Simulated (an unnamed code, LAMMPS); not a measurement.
# Site preference of a vacancy of O in glassy 73SiO2-23BaO-4TiO2 (mol %) (72 atoms): runs compared

At which site of glassy 73SiO2-23BaO-4TiO2 (mol %) (72 atoms) does a vacancy of O cost least, and what about the site decides it?

Computed with the unnamed code: Kohn-Sham DFT, PBE, PAW (set soft_2), plane waves.

## 1. The cell as built

The cell holds 72 atoms: 19 Si, 6 Ba, 1 Ti and 46 O. Cell: a = 10.303 Å, b = 10.303 Å, c = 10.303 Å, α = 90.0°, β = 90.0°, γ = 90.0°. 72 atoms (19 Si, 6 Ba, 1 Ti, 46 O) placed at random at 3.15 g/cm³, melted at 4000 K for 10 ps at fixed volume with the Morse and Coulomb pair potential with partial charges (Pedone, Malavasi, Menziani, Cormack and Segre, J. Phys. Chem. B 110, 11780 (2006)). Quenched from 4000 K to 300 K at 8 K/ps and fixed volume, held 10 ps at zero pressure.

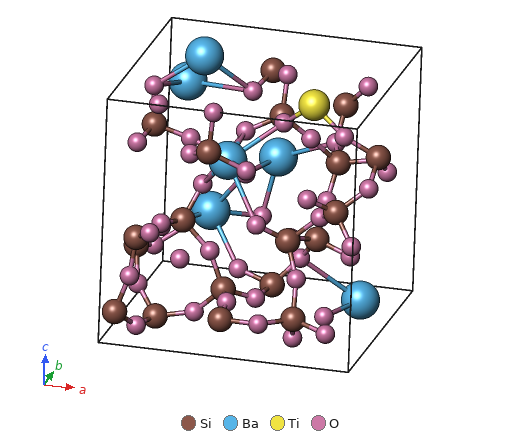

The cell as built. Bonds to atoms that aren't drawn are left out. Some periodic images of atoms are drawn too.

What the set-up can't give: The quench rate of 8 K/ps is orders of magnitude faster than experiment, which tends to freeze in extra defects. The starting topology of bonds comes from the classical model, and needn't be the one that DFT or experiment would give. Sampling is at Γ alone, for a cell whose shortest periodic width is 10 Å. The levels lack spin–orbit coupling, which is large for the heavy elements here.

## 2. The reference run

The reference is a single point at the end of the relaxation.

Every defect cell starts from the geometry of this run and is relaxed in the fixed cell.

Its input, with most atom lines left out:

```yaml
crystal:
  lattice:
    - [10.30279, 0.0, 0.0]
    - [0.0, 10.30279, 0.0]
    - [0.0, 0.0, 10.30279]
  atoms:
    - { symbol: Si, position: [0.41635, 0.01594, 0.82833] }
    - { symbol: Si, position: [0.30945, 0.63953, 0.58233] }
    - { symbol: Si, position: [0.50996, 0.61649, 0.09787] }
    - { symbol: Si, position: [0.97491, 0.38361, 0.76365] }
    - { symbol: Si, position: [0.1102, 0.33786, 0.02436] }
    - { symbol: Si, position: [0.01563, 0.66527, 0.68408] }
    - { symbol: Si, position: [0.0432, 0.0604, 0.11355] }
    [... atom lines 8 to 72 left out ...]
kpoints:
  mp_grid: { grid: [1, 1, 1] }
hamiltonian:
  xc: pbe
scf:
  occupations: { method: gaussian, width: 0.025 }
output:
  forces: true
  stress: true
  populations: true
  dos:
    method: { smearing: { sigma: 0.08 } }
    de: 0.1
    projected: { site_lists: { Ba: [Ba], O: [O], Si: [Si], Ti: [Ti] } }
  eigenvalues: true
  write_density: true
  write_potential: true
  volumetric_format: npy
  elf: true
```

| Item | Value |
| --- | --- |
| free energy per atom | -1062.0646 eV/atom |
| r.m.s. force component | 0.01372 eV/Å |
| pressure | -0.07848 GPa |

Filled and empty levels are parted by 4.12 eV (at Γ alone); a semilocal functional tends to put such gaps too low. In a disordered cell it changes from sample to sample, and tail or defect levels can set it.

## 3. The runs

Each row is one run, on 4 threads of Arm Neoverse V1, shared host. The free energy is the program's total, comparable only between runs with the same functional, potentials and atoms.

| run | atoms | outcome | ionic steps, all passes | free energy (eV) | time | host memory (GiB) |
| --- | --- | --- | --- | --- | --- | --- |
| Single point at the start | 72 | converged | - | -76462.327 | 9.1 s | 1.3 |
| Relaxation | 72 | converged | 13 | -76468.651 | 93 s | 1.3 |
| Single point at the relaxed geometry | 72 | converged | - | -76468.651 | 15 s | 1.3 |
| Vacancy of O, site O40 | 71 | converged | 13 | -75899.104 | 4.7 min | 2.0 |
| Vacancy of O, site O61 | 71 | converged | 19 | -75898.568 | 6.7 min | 2.0 |
| Vacancy of O, site O45 | 71 | converged | 12 | -75898.554 | 4.4 min | 2.0 |
| Vacancy of O, site O65 | 71 | converged | 9 | -75898.214 | 3.5 min | 2.0 |
| Vacancy of O, site O35 | 71 | converged | 20 | -75898.453 | 6.9 min | 2.0 |
| Vacancy of O, site O38 | 71 | converged | 21 | -75899.037 | 7.5 min | 2.0 |

In some runs the program notes that the exchange-correlation potential is rough where the density is thin and starting moments were not kept.

The surroundings of site O40, the cheapest one, after relaxation: 14 atoms, nearest first, with positions taken from that point. Atoms keep their numbers of the cell before the removal, where the removed atom was number 40.

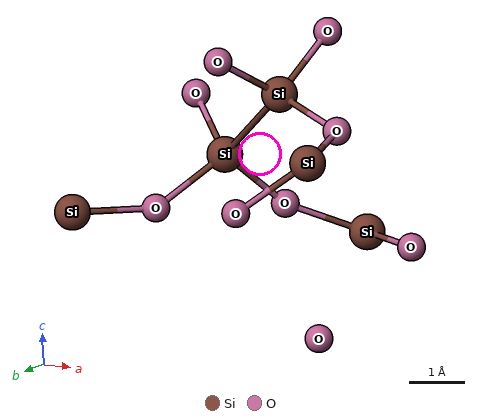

The atoms of the table, within 3.6 Å (arrows a, b, c point along x, y, z); some may hide others. A ring marks the centre wherever it is empty.

| atom | x | y | z | distance (Å) | bonds |
| --- | --- | --- | --- | --- | --- |
| Si4 | -0.18 | -0.97 | 0.88 | 1.32 | 4 |
| Si6 | 0.13 | 1.32 | 0.30 | 1.36 | 4 |
| O51 | -1.08 | 1.85 | -0.71 | 2.26 | 2 |
| O65 | 1.62 | 1.60 | -0.41 | 2.31 | 2 |
| O67 | 0.12 | -2.31 | -0.08 | 2.31 | 3 |
| O37 | -1.72 | -1.26 | 1.27 | 2.49 | 2 |
| O41 | 0.87 | -1.08 | 2.15 | 2.56 | 2 |
| O56 | 0.15 | 2.18 | 1.65 | 2.74 | 3 |
| O31 | -1.94 | -1.93 | -1.75 | 3.26 | 2 |
| Si16 | -1.07 | -3.05 | -0.97 | 3.38 | 4 |
| O53 | 3.04 | -0.32 | -1.52 | 3.42 | 3 |
| Si2 | 3.16 | 1.24 | -0.87 | 3.50 | 4 |
| O60 | 1.17 | 0.07 | -3.34 | 3.54 | 3 |
| Si13 | -2.65 | 2.27 | -0.85 | 3.59 | 4 |

The column of bonds counts only the pairs O-Si within 2.08 Å, O-Ba within 3.29 Å, O-Ti within 2.64 Å, Si-Si within 2.51 Å; other neighbours, such as metal atoms beside each other in a compound, aren't counted, and periodic images can show an atom twice.

## 4. The sites compared

All these cells hold the same atoms, so their energies can be compared with no chemical potential.

| site | neighbours | mean distance (Å) | atoms within 6 Å | energy over the best site (eV) | before relaxation (eV) | gain on relaxing (eV) |
| --- | --- | --- | --- | --- | --- | --- |
| O40 | Si2 | 1.62 | 59 | 0.00 | 0.43 | 1.32 |
| O38 | Si2 | 1.63 | 57 | 0.07 | 0.58 | 1.40 |
| O61 | Ba4Si | 2.72 | 58 | 0.54 | 0.00 | 0.35 |
| O45 | TiSi | 1.73 | 60 | 0.55 | 0.52 | 0.86 |
| O35 | Ba2Si | 2.25 | 62 | 0.65 | 0.15 | 0.38 |
| O65 | Si2 | 1.67 | 60 | 0.89 | 0.60 | 0.60 |

Neighbours are those of the relaxed host within 2.08 Å (O-Si), 3.29 Å (O-Ba), 2.64 Å (O-Ti); other pairs aren't counted.

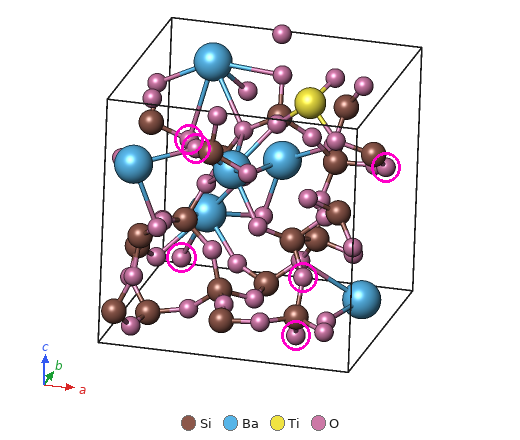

The relaxed cell with the tried sites ringed. Bonds to atoms that aren't drawn are left out. Some periodic images of atoms are drawn too.

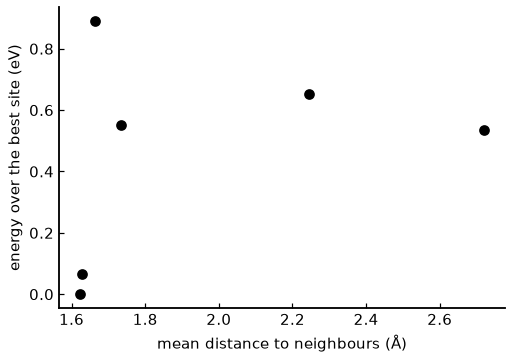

Site energy against the site's surroundings.

## 5. Findings

The cheapest site is O40 (2 neighbours, Si2); the dearest, O65 (2 neighbours, Si2), costs 0.89 eV more. By coordination the energies over the best site are 0.00 to 0.89 eV with 2 neighbours, 0.65 eV with 3 neighbours and 0.54 eV with 5 neighbours. Relaxation changes the order: the best site before relaxing was O61.

Caveats: Defects are neutral and interact with their images. The reference ran with gaussian smearing of 0.025 eV, but 6 of the 6 defect cells with fermi-dirac smearing of 0.025 eV, spin polarised. In a disordered cell the relaxation can also rearrange atoms far from the site. In the spin-polarised runs the search for a state of lower energy was switched off. Only 6 of the 46 O sites were tried; unless symmetry makes the others alike to these, a cheaper one may exist.

The DFT runs together took 36 min of wall time.

[Logs are printed without paths, hosts, clocks, repeated set-up lines and the standing remarks that a program may print on its own settings, such as how far it seeks lower states.]

[Hosts, paths, dates, database ids (printed as entryN), source tags and the programs' standing remarks are cut or masked in the printed files.]
